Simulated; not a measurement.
# Magnetic order in a calculation of GdAg₂Si₂

GdAg₂Si₂ in the tetragonal space group I4/mmm. Collinear spins, LDA. Red arrows stand for moments up, blue ones for moments down; the arrows' direction in space is only a way to draw them. Other atoms are drawn small. Thin lines mark a cell that repeats in the calculation.

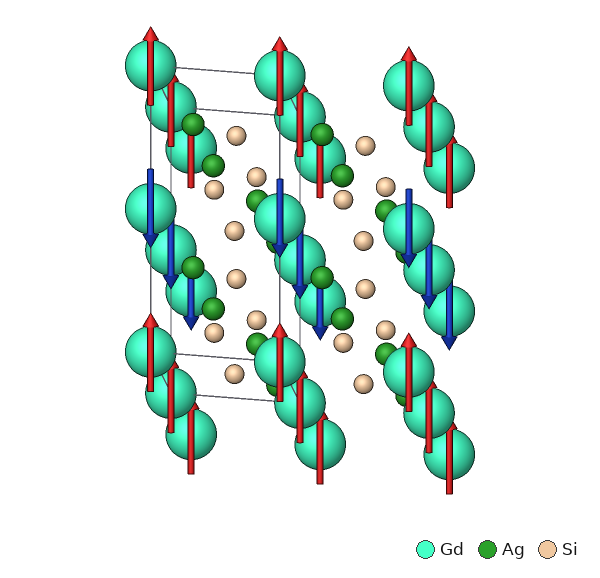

The Gd atoms carry 6.93 μB each, as the program attributes them to the atoms. Counted once each, as many moments point up as down, so the order is antiferromagnetic; the picture shows some atoms more than once. Seen from any one Gd atom, of the 4 Gd at 4.15 Å, 2 are parallel and 2 antiparallel; all four Gd at 5.87 Å are antiparallel; of the 8 Gd at 6.11 Å, 4 are parallel and 4 antiparallel. Whether this order is the lowest in energy takes runs of other orders to tell.

Run time: 2.3 min on 4 threads of Intel Xeon Platinum 8488C (Sapphire Rapids), shared host (SCF, LDA, spin-polarised, GdSi2Ag2, 10 atoms, k-mesh 16×8×16, cutoff 420 eV).
